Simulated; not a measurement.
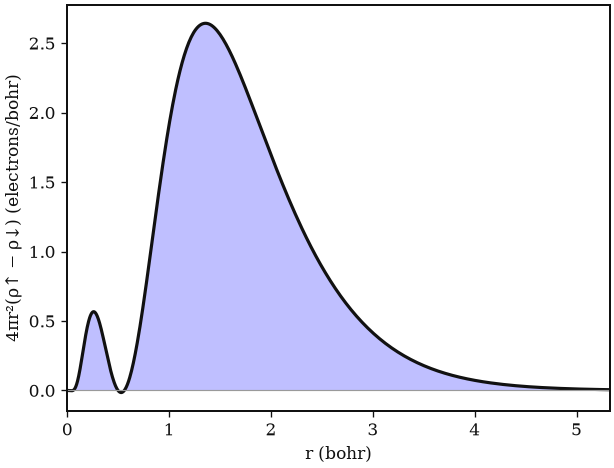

The molybdenum ion Mo²⁺; electrons: [Kr] 4d4 (high spin). Computed with the in-house radial solver: scalar-relativistic Kohn-Sham, BLYP, spin-polarised, spherical densities, finite nucleus.

The plot shows the radial spin density.

Question: Read the plot.

Answer: The curve integrates to 4 unpaired electrons, held by 4d (+4). Its largest value, 2.64 electrons/bohr, lies near r = 1.4 bohr. Regions of the opposite sign are negligible.

Run time: the run behind this needed 0.29 s on one thread (processor not recorded).
